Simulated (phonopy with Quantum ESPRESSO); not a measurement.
# Vibrational modes of YB₆

YB₆ (space group Pm3̄m, No. 221). The arrows show how the atoms move in one of the vibrations at the zone centre; half a period later all arrows turn round. Modes computed with LDA in Quantum ESPRESSO and phonopy by finite displacements in a 1 × 1 × 1 supercell (10 × 10 × 10 k-points for the unit cell).

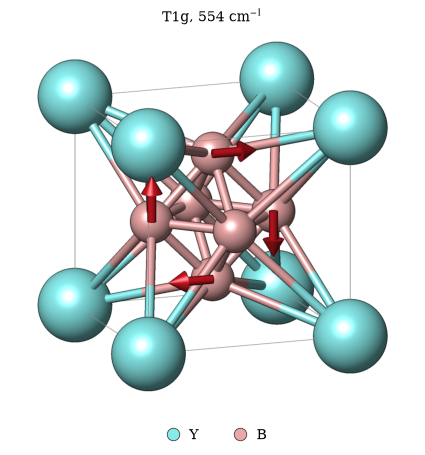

The T1g mode at 554 cm⁻¹ is threefold, so the motion can also point elsewhere; in it only B atoms move.

Measured cost: 1.7 min on 4 threads of Arm Neoverse V2, shared host (Quantum ESPRESSO, forces on displaced supercells, LDA, YB6, 7 atoms, k-mesh 10×10×10, supercell 1×1×1).

[This study's Quantum ESPRESSO runs used version 7.5.]
